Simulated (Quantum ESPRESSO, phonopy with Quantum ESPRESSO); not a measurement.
# TbP (Fm-3m): two roads to the force constants, part 2 of 4

Wanted: force constants of TbP (Fm-3m) by two methods.

Quantum ESPRESSO 7.5; DFT PBEsol, scalar-relativistic, plane waves, PseudoDojo norm-conserving, 4f in core pseudopotentials.

So far. Step 2 (A first look): No gap opens on this mesh, so smearing is kept; the start stands at -3.7 GPa. Step 4 (Ground state): The cell stands at -0.16 GPa, close enough for phonons. The relaxed cell has a = 5.607 Å (conventional setting).

## 5. Phonons on a q mesh

Linear response treats each wavevector in the unit cell, with no supercell; the 2×2×2 mesh fixes the range of the force constants to be had.

The input, ph.in:

```
phonons
&inputph
   prefix = 'x'
   outdir = './tmp'
   fildyn = 'x.dyn'
   tr2_ph = 1.0d-18
   alpha_mix(1) = 0.4
   nmix_ph = 8
   ldisp = .true.
   nq1 = 2
   nq2 = 2
   nq3 = 2
/
```

The run is started by

```sh
$ OMP_NUM_THREADS=1 mpirun -n 4 ph.x -nk 4 -in ph.in > ph.out
```

Numbers of over 12 decimals in the logs are rounded to 6 here.

The log of the run:

```text
[banners, grids, parts of the stress and lines that vanish by symmetry left out]
[banner, memory and clock lines left out]
Program PHONON v.7.5

     ./tmp/x.save/

     IMPORTANT: XC functional enforced from input :
     Exchange-correlation= PBESOL
                           (   1   4  10   8   0   0   0)
     Any further DFT definition will be discarded
     Please, verify this is what you really want

     G-vector sticks info

     Reading collected, re-writing distributed wavefunctions in ./tmp/

     Dynamical matrices for ( 2, 2, 2)  uniform grid of q-points
     (   3 q-points):
       N         xq(1)         xq(2)         xq(3)
       1   0.000000000   0.000000000   0.000000000
       2   0.500000000  -0.500000000   0.500000000
       3   0.000000000  -1.000000000   0.000000000

     Number and degeneracy of irreps per q-point
       N         xq(1)         xq(2)         xq(3)   N irreps
       1   0.000000000   0.000000000   0.000000000       2
        3   3
       2   0.500000000  -0.500000000   0.500000000       4
        1   2   1   2
       3   0.000000000  -1.000000000   0.000000000       4
        1   1   2   2

     Calculation of q =    0.0000000   0.0000000   0.0000000

     phonons

     bravais-lattice index     =            2
     lattice parameter (alat)  =      10.5956  a.u.
     unit-cell volume          =     297.3817 (a.u.)^3
     number of atoms/cell      =            2
     number of atomic types    =            2
     kinetic-energy cut-off    =      42.0000  Ry
     charge density cut-off    =     168.0000  Ry
     convergence threshold     =      1.0E-18
     beta                      =       0.4000
     number of iterations used =            8
     Exchange-correlation= PBESOL
                           (   1   4  10   8   0   0   0)

     celldm(1)=   10.59558  celldm(2)=    0.00000  celldm(3)=    0.00000
     celldm(4)=    0.00000  celldm(5)=    0.00000  celldm(6)=    0.00000

     crystal axes: (cart. coord. in units of alat)
               a(1) = ( -0.5000  0.0000  0.5000 )
               a(2) = (  0.0000  0.5000  0.5000 )
               a(3) = ( -0.5000  0.5000  0.0000 )

     reciprocal axes: (cart. coord. in units 2 pi/alat)
               b(1) = ( -1.0000 -1.0000  1.0000 )
               b(2) = (  1.0000  1.0000  1.0000 )
               b(3) = ( -1.0000  1.0000 -1.0000 )

     Atoms inside the unit cell:

     Cartesian axes

     site n.  atom      mass           positions (alat units)
        1  Tb    158.9254   tau(    1) = (    0.00000    0.00000    0.00000  )
        2  P      30.9738   tau(    2) = (   -0.50000    0.50000    0.50000  )

     Computing dynamical matrix for
                    q = (   0.0000000   0.0000000   0.0000000 )

     49 Sym.Ops. (with q -> -q+G )

     G cutoff =  477.7482  (  10969 G-vectors)     FFT grid: ( 32, 32, 32)

     number of k points=    47  Marzari-Vanderbilt smearing, width (Ry)=  0.0200

     PseudoPot. # 1 for Tb read from file:
     ./pseudo/Tb.upf
     Pseudo is Norm-conserving + core correction, Zval = 11.0
     Using radial grid of 1792 points,  7 beta functions with:
                l(1) =   0
                l(2) =   0
                l(3) =   1
                l(4) =   1
                l(5) =   2
                l(6) =   2
                l(7) =   3

     PseudoPot. # 2 for P  read from file:
     ./pseudo/P.upf
     Pseudo is Norm-conserving + core correction, Zval =  5.0
     Using radial grid of 1298 points,  6 beta functions with:
                l(1) =   0
                l(2) =   0
                l(3) =   1
                l(4) =   1
                l(5) =   2
                l(6) =   2

     Mode symmetry, O_h (m-3m)  point group:

     Atomic displacements:
     There are    2 irreducible representations

     Representation     1      3 modes -  To be done

     Representation     2      3 modes -  To be done

     Alpha used in Ewald sum =   1.7000

     Representation #   1 modes #   1   2   3

     Self-consistent Calculation
      thresh= 1.000E-02 alpha_mix =  0.400 |ddv_scf|^2 =  1.850E-07
      thresh= 4.301E-05 alpha_mix =  0.400 |ddv_scf|^2 =  9.412E-09
      thresh= 9.701E-06 alpha_mix =  0.400 |ddv_scf|^2 =  5.661E-10
      thresh= 2.379E-06 alpha_mix =  0.400 |ddv_scf|^2 =  1.513E-11
      thresh= 3.890E-07 alpha_mix =  0.400 |ddv_scf|^2 =  1.546E-13
      thresh= 3.932E-08 alpha_mix =  0.400 |ddv_scf|^2 =  3.412E-14
      thresh= 1.847E-08 alpha_mix =  0.400 |ddv_scf|^2 =  8.419E-17
      thresh= 9.175E-10 alpha_mix =  0.400 |ddv_scf|^2 =  1.784E-18
      thresh= 1.336E-10 alpha_mix =  0.400 |ddv_scf|^2 =  7.656E-20

     End of self-consistent calculation

     Convergence has been achieved

     Representation #   2 modes #   4   5   6

     Self-consistent Calculation
      thresh= 1.000E-02 alpha_mix =  0.400 |ddv_scf|^2 =  1.363E-06
      thresh= 1.167E-04 alpha_mix =  0.400 |ddv_scf|^2 =  8.720E-08
      thresh= 2.953E-05 alpha_mix =  0.400 |ddv_scf|^2 =  2.980E-09
      thresh= 5.458E-06 alpha_mix =  0.400 |ddv_scf|^2 =  1.348E-10
      thresh= 1.161E-06 alpha_mix =  0.400 |ddv_scf|^2 =  1.993E-12
[...]
End of self-consistent calculation

     Convergence has been achieved

     Number of q in the star =    1
     List of q in the star:
          1   0.000000000   0.000000000   0.000000000

     Diagonalizing the dynamical matrix

     q = (    0.000000000   0.000000000   0.000000000 )

 **************************************************************************
     freq (    1) =      -0.168523 [THz] =      -5.621334 [cm-1]
     freq (    2) =      -0.168523 [THz] =      -5.621334 [cm-1]
     freq (    3) =      -0.168523 [THz] =      -5.621334 [cm-1]
     freq (    4) =       7.182270 [THz] =     239.574754 [cm-1]
     freq (    5) =       7.182270 [THz] =     239.574754 [cm-1]
     freq (    6) =       7.182270 [THz] =     239.574754 [cm-1]
 **************************************************************************

     Mode symmetry, O_h (m-3m)  point group:

     freq (   1-   3) =         -5.6  [cm-1]   --> T_1u G_15  G_4- I
     freq (   4-   6) =        239.6  [cm-1]   --> T_1u G_15  G_4- I

     Calculation of q =    0.5000000  -0.5000000   0.5000000
     [... set-up and bands at k+q left out ...]

     Mode symmetry, D_3d (-3m)  point group:

     Atomic displacements:
     There are    4 irreducible representations

     Representation     1      1 modes -  To be done

     Representation     2      2 modes -  To be done

     Representation     3      1 modes -  To be done

     Representation     4      2 modes -  To be done

     Message from routine init_vloc:
     Interpolation table for Vloc re-allocated

     Alpha used in Ewald sum =   1.7000

     Representation #   1 mode #   1

     Self-consistent Calculation

[...]
End of self-consistent calculation

     Convergence has been achieved

     Representation #   2 modes #   2   3

     Self-consistent Calculation

[...]
End of self-consistent calculation

     Convergence has been achieved

     Representation #   3 mode #   4

     Self-consistent Calculation

[...]
End of self-consistent calculation

     Convergence has been achieved

     Representation #   4 modes #   5   6

     Self-consistent Calculation

[...]
End of self-consistent calculation

     Convergence has been achieved

     Number of q in the star =    4
     List of q in the star:
          1   0.500000000  -0.500000000   0.500000000
          2   0.500000000   0.500000000  -0.500000000
          3  -0.500000000  -0.500000000  -0.500000000
          4   0.500000000  -0.500000000  -0.500000000

     Diagonalizing the dynamical matrix

     q = (    0.500000000  -0.500000000   0.500000000 )

 **************************************************************************
     freq (    1) =       3.232057 [THz] =     107.809820 [cm-1]
     freq (    2) =       3.232057 [THz] =     107.809820 [cm-1]
     freq (    3) =       4.970199 [THz] =     165.787995 [cm-1]
     freq (    4) =       7.823128 [THz] =     260.951448 [cm-1]
     freq (    5) =       7.823128 [THz] =     260.951448 [cm-1]
     freq (    6) =       9.361205 [THz] =     312.256176 [cm-1]
 **************************************************************************

     Mode symmetry, D_3d (-3m)  point group:

     freq (   1-   2) =        107.8  [cm-1]   --> E_u  L_3'
     freq (   3-   3) =        165.8  [cm-1]   --> A_2u L_2'
     freq (   4-   5) =        261.0  [cm-1]   --> E_g  L_3
     freq (   6-   6) =        312.3  [cm-1]   --> A_1g L_1

     Calculation of q =    0.0000000  -1.0000000   0.0000000
     [... set-up and bands at k+q left out ...]

     Mode symmetry, D_4h(4/mmm) point group:

     Atomic displacements:
     There are    4 irreducible representations

     Representation     1      1 modes -  To be done

     Representation     2      1 modes -  To be done

     Representation     3      2 modes -  To be done

     Representation     4      2 modes -  To be done

     Alpha used in Ewald sum =   1.7000

     Representation #   1 mode #   1

     Self-consistent Calculation

[...]
End of self-consistent calculation

     Convergence has been achieved

     Representation #   2 mode #   2

     Self-consistent Calculation

[...]
End of self-consistent calculation

     Convergence has been achieved

     Representation #   3 modes #   3   4

     Self-consistent Calculation

[...]
End of self-consistent calculation

     Convergence has been achieved

     Representation #   4 modes #   5   6

     Self-consistent Calculation

[...]
thresh= 1.143E-05 alpha_mix =  0.400 |ddv_scf|^2 =  4.293E-10

      thresh= 2.072E-06 alpha_mix =  0.400 |ddv_scf|^2 =  6.033E-12

      thresh= 2.456E-07 alpha_mix =  0.400 |ddv_scf|^2 =  3.596E-13

      thresh= 5.996E-08 alpha_mix =  0.400 |ddv_scf|^2 =  1.434E-14

      thresh= 1.198E-08 alpha_mix =  0.400 |ddv_scf|^2 =  7.988E-17

      thresh= 8.938E-10 alpha_mix =  0.400 |ddv_scf|^2 =  1.352E-17

      thresh= 3.677E-10 alpha_mix =  0.400 |ddv_scf|^2 =  5.199E-20

     End of self-consistent calculation

     Convergence has been achieved

     Number of q in the star =    3
     List of q in the star:
          1   0.000000000  -1.000000000   0.000000000
          2  -1.000000000   0.000000000   0.000000000
          3   0.000000000   0.000000000   1.000000000

     Diagonalizing the dynamical matrix

     q = (    0.000000000  -1.000000000   0.000000000 )

 **************************************************************************
     freq (    1) =       2.786881 [THz] =      92.960331 [cm-1]
     freq (    2) =       2.786881 [THz] =      92.960331 [cm-1]
     freq (    3) =       3.548604 [THz] =     118.368705 [cm-1]
     freq (    4) =       7.332037 [THz] =     244.570423 [cm-1]
     freq (    5) =       7.332037 [THz] =     244.570423 [cm-1]
     freq (    6) =       8.432664 [THz] =     281.283402 [cm-1]
 **************************************************************************

     Mode symmetry, D_4h(4/mmm) point group:

     freq (   1-   2) =         93.0  [cm-1]   --> E_u  X_5' M_5'
     freq (   3-   3) =        118.4  [cm-1]   --> A_2u X_4' M_4'
     freq (   4-   5) =        244.6  [cm-1]   --> E_u  X_5' M_5'
     freq (   6-   6) =        281.3  [cm-1]   --> A_2u X_4' M_4'


[key lines of the parts left out:]
the Fermi energy is    10.0879 ev
```

Wall time 3.3 min (4 MPI ranks of Arm Neoverse V1, shared host).

Numbers from this step:

```yaml
largest_acoustic_frequency_at_the_zone_centre_before_the_sum_rule: -5.62 cm⁻¹
highest_optical_zone_centre_mode_no_lo_to_term: 239.6 cm⁻¹
lowest_optical_zone_centre_mode: 239.6 cm⁻¹
lowest_mode_on_the_q_mesh_acoustic_ones_at_the_zone_centre_apart: 92.96 cm⁻¹
```

Frequencies (cm⁻¹) at each irreducible wavevector; negative means imaginary. Frequencies by wavevector:

```csv
q (fractions),star,mode 1,mode 2,mode 3,mode 4,mode 5,mode 6
0 0 0,1,-5.62,-5.62,-5.62,239.6,239.6,239.6
0 0 -0.5,4,107.8,107.8,165.8,260.9,260.9,312.3
0 -0.5 -0.5,3,92.96,92.96,118.4,244.6,244.6,281.3
```

The acoustic modes at Γ come out as far as 5.6 cm⁻¹ from zero, where they should vanish, a small numerical error.

## 6. Fourier transform to real space

The dynamical matrices of the mesh are Fourier-transformed to force constants in real space.

The input, q2r.in:

```
&input
   fildyn = 'x.dyn'
   zasr = 'crystal'
   flfrc = 'x.fc'
/
```

The run is started by

```sh
$ q2r.x < q2r.in > q2r.out
```

The log of the run:

```text
[banners, grids, parts of the stress and lines that vanish by symmetry left out]
[banner, memory and clock lines left out]
Program Q2R v.7.5

  reading grid info from file x.dyn0

  reading force constants from file x.dyn1
  Dielectric Tensor not found
  nqs=            1
 q=   0.00000000  0.00000000  0.00000000
  reading force constants from file x.dyn2
  nqs=            4
 q=   0.50000000 -0.50000000  0.50000000
[...]
reading force constants from file x.dyn3
  nqs=            3
[...]
q=  -1.00000000  0.00000000  0.00000000
 q=   0.00000000  0.00000000  1.00000000

      q-space grid ok, #points =    8

      fft-check success (sum of imaginary terms < 10^-12)
```

Wall time 0.46 s (1 thread).

## 7. Interpolated phonon bands

From the force constants any wavevector is cheap; points of the mesh come back as solved, but for the sum rule and, in polar crystals, the LO-TO term at Γ; the rest is interpolation.

The input, matdyn.in:

```
&input
   asr = 'crystal'
   flfrc = 'x.fc'
   flfrq = 'x.freq'
   flvec = 'x.modes'
   q_in_band_form = .true.
   q_in_cryst_coord = .true.
/
8
  0.0000000   0.0000000   0.0000000  12  ! GAMMA
  0.0000000   0.5000000   0.5000000  12  ! X
 -0.0000000   0.6250000   0.3750000   1  ! U
 -0.3750000   0.3750000  -0.0000000  12  ! K
  0.0000000   0.0000000   0.0000000  12  ! GAMMA
  0.0000000   0.5000000   0.0000000  12  ! L
 -0.2500000   0.5000000   0.2500000  12  ! W
  0.0000000   0.5000000   0.5000000   1  ! X
```

The run is started by

```sh
$ matdyn.x -in matdyn.in > matdyn.out
```

The log of the run:

```text
[banner, memory and clock lines left out]
Program MATDYN v.7.5

 mass for atomic type   1 not given; uses mass from file x.fc
 mass for atomic type   2 not given; uses mass from file x.fc
 Norm of the difference between old and new effective charges:    0.000000

 Norm of the difference between old and new force-constants:   0.000139229

     Message from routine matdyn:
     Z* not found in file x.fc, TO-LO splitting at q=0 will be absent!
     Message from routine matdyn:
     Z* not found in file x.fc, TO-LO splitting at q=0 will be absent!

Note: The following floating-point exceptions are signalling: IEEE_UNDERFLOW_FLAG
```

Wall time 0.46 s (1 thread).

This step gave:

- lowest frequency on the path: 0 cm⁻¹
- mean frequency: 187.8 cm⁻¹
- Debye temperature (second moment): 379 K
- logarithmic mean frequency: 168.8 cm⁻¹

Matdyn.x, sum rule crystal. The phonon branches at the labelled points (cm⁻¹):

| point | branch 1 | branch 2 | branch 3 | branch 4 | branch 5 | branch 6 |
| --- | --- | --- | --- | --- | --- | --- |
| Γ | 0 | 0 | 0 | 240 | 240 | 240 |
| X | 93 | 93 | 118 | 245 | 245 | 281 |
| U | 100 | 118 | 124 | 248 | 267 | 282 |
| jump to K | 100 | 118 | 124 | 248 | 267 | 282 |
| Γ | 0 | 0 | 0 | 240 | 240 | 240 |
| L | 108 | 108 | 166 | 261 | 261 | 312 |
| W | 114 | 114 | 118 | 249 | 275 | 275 |
| X | 93 | 93 | 118 | 245 | 245 | 281 |

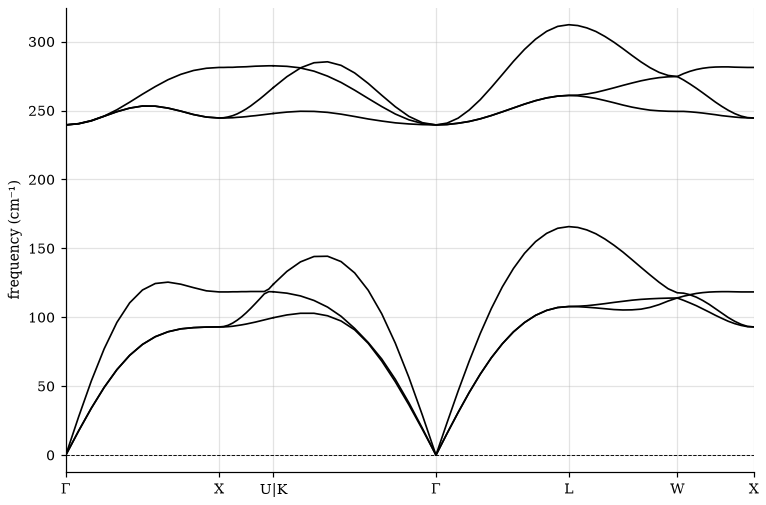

Phonon branches along the path.

Lowest modes at the softest wavevector of the mesh; phase exp(i q.(R + tau)). The modes at q = (0.500, 0.000, 0.500) (shares of kinetic energy by element, %):

```
mode  frequency (cm⁻¹)  Tb %  P %
   1              93.0    92    8
   2              93.0    92    8
   3             118.4    95    5
   4             244.6     8   92
   5             244.6     8   92
   6             281.3     5   95
```

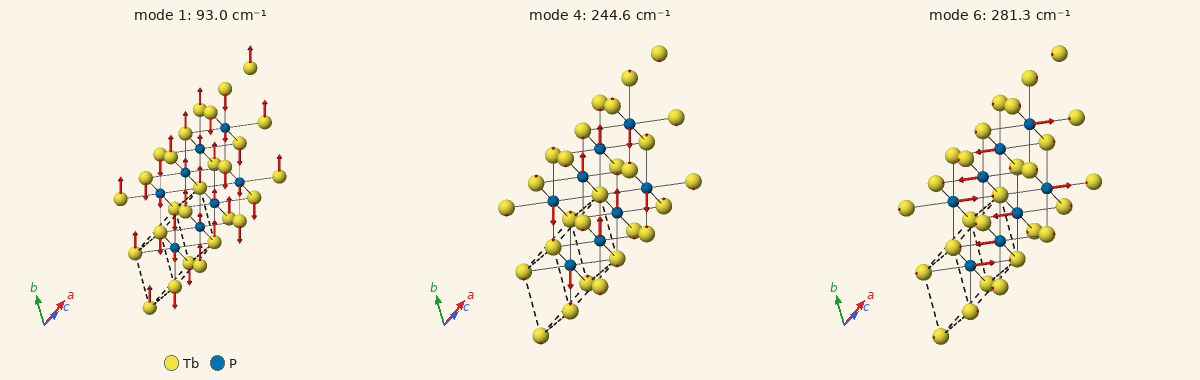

Displacement patterns of modes 1, 4 and 6 at q = (0.500, 0.000, 0.500); arrows are exaggerated. Bonds to atoms that aren't drawn are left out. 2×2×2 cells are drawn. The axes are those of the cell as run, not the conventional ones. Some periodic images of atoms are drawn too.

Force constants by pair (phonopy on the run's constants); pairs near half the supercell's span include their periodic images. Pair force constants, by row:

```csv
atom,neighbour,distance (Å),third of the trace (eV/Å²),along the pair's line (eV/Å²)
Tb1,itself,0,8.713,–
Tb1,P,2.803,-0.8261,-2.012
Tb1,Tb,3.965,-0.345,-2.115
Tb1,P,4.856,-0.2589,-0.2589
Tb1,Tb,5.607,-1.169,-1.169
P2,itself,0,7.794,–
P2,Tb,2.803,-0.8261,-2.012
P2,P,3.965,-0.2069,-0.9556
P2,Tb,4.856,-0.2589,-0.2589
P2,P,5.607,-1.079,-1.079
```

Harmonic mean-square displacement, third of the trace. Mean-square displacements:

```
T (K)  Tb1 U_eq (Å²)  P2 U_eq (Å²)
    0        9.80e-4       0.00222
  100        0.00164       0.00255
  300        0.00427       0.00485
  600        0.00841       0.00907
```

Mode patterns, pair constants, displacements and means over the zone were worked out by phonopy from the force constants of q2r.x.

All branches are real along the path.

## 8. Density of states

Sums over the zone need many more wavevectors than were solved, so the interpolation is sampled on a dense mesh.

The input, matdyn.in:

```
&input
   asr = 'crystal'
   flfrc = 'x.fc'
   dos = .true.
   fldos = 'x.dos'
   nk1 = 14
   nk2 = 14
   nk3 = 14
   deltaE = 1.0
/
```

The run is started by

```sh
$ matdyn.x -in matdyn.in > matdyn.out
```

The log of the run:

```text
[banner, memory and clock lines left out]
Program MATDYN v.7.5

 mass for atomic type   1 not given; uses mass from file x.fc
 mass for atomic type   2 not given; uses mass from file x.fc
 Norm of the difference between old and new effective charges:    0.000000

 Norm of the difference between old and new force-constants:   0.000139229

     Message from routine matdyn:
     Z* not found in file x.fc, TO-LO splitting at q=0 will be absent!

Note: The following floating-point exceptions are signalling: IEEE_UNDERFLOW_FLAG
```

Elapsed: 2.5 s, on 1 thread.

Read from the output:

```
share of modes beyond 3i cm⁻¹ on the dense interpolated mesh : 0
zero-point energy per atom                                   : 34.78 meV
heat capacity at 300 K                                       : 23.10 J/(mol atoms K)
vibrational entropy at 300 K                                 : 31.26 J/(mol atoms K)
```

The phonon density of states has structure finer than the step of the table below, so its rows give means over 25 cm⁻¹, whole bins alone (the curve runs from 0 to 312 cm⁻¹). Peaks (cm⁻¹: height): total 104.0: 0.132, 128.0: 0.0291, 250.0: 0.165, 282.0: 0.0847; P 250.0: 0.160, 282.0: 0.0818; Tb 104.0: 0.129, 128.0: 0.0283.

Tetrahedra. The phonon density of states by wavenumber; means over each step; values in 1/cm⁻¹/cell:

```csv
wavenumber (cm⁻¹),total,P,Tb
25,3.7e-4,5.7e-5,3.2e-4
50,0.00235,3.0e-4,0.00205
75,0.00931,8.4e-4,0.00847
100,0.0645,0.00240,0.0621
125,0.0278,9.2e-4,0.0269
150,0.0166,2.9e-4,0.0163
175,2.4e-4,1.6e-6,2.3e-4
200,0,0,0
225,0,0,0
250,0.0604,0.0575,0.00292
275,0.0455,0.0438,0.00165
```

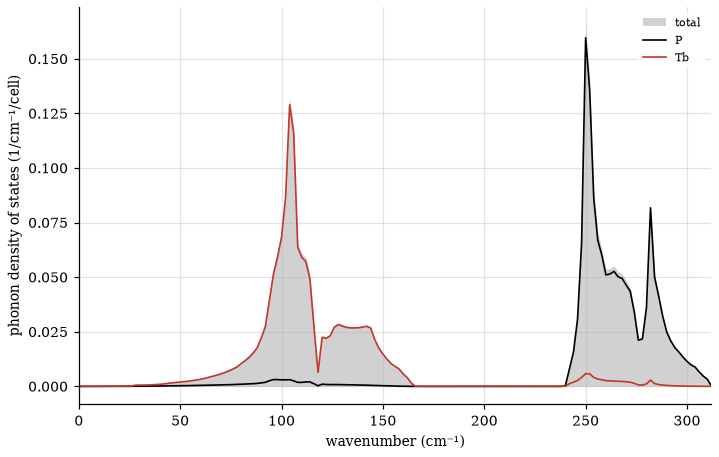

Phonon density of states, plotted against wavenumber.

Harmonic thermodynamic functions per atom, summed over the density of states scaled to three modes an atom; melting is ignored. Thermodynamic functions:

```csv
T (K),F_vib (meV/atom),S (J/mol-atom/K),C_V (J/mol-atom/K)
0,34.78,0,0
50,34.42,2.663,6.265
100,31.25,9.708,14.37
200,14.34,22.25,21.12
300,-13.62,31.26,23.1
400,-49.68,38.02,23.87
500,-91.97,43.4,24.25
600,-139.3,47.84,24.46
700,-190.9,51.62,24.58
800,-246.1,54.91,24.67
900,-304.6,57.82,24.73
1000,-365.9,60.42,24.77
```

At 300 K the heat capacity has reached 93 % of the Dulong-Petit value.

[end of part 2 of 4]

[Host names and launcher messages were left out of these logs when they were recorded.]

[Logs are printed without paths, hosts, clocks, repeated set-up lines and the standing remarks that a program may print on its own settings, such as how far it seeks lower states.]

[Hosts, paths, dates, database ids (printed as entryN), source tags and the programs' standing remarks are cut or masked in the printed files.]
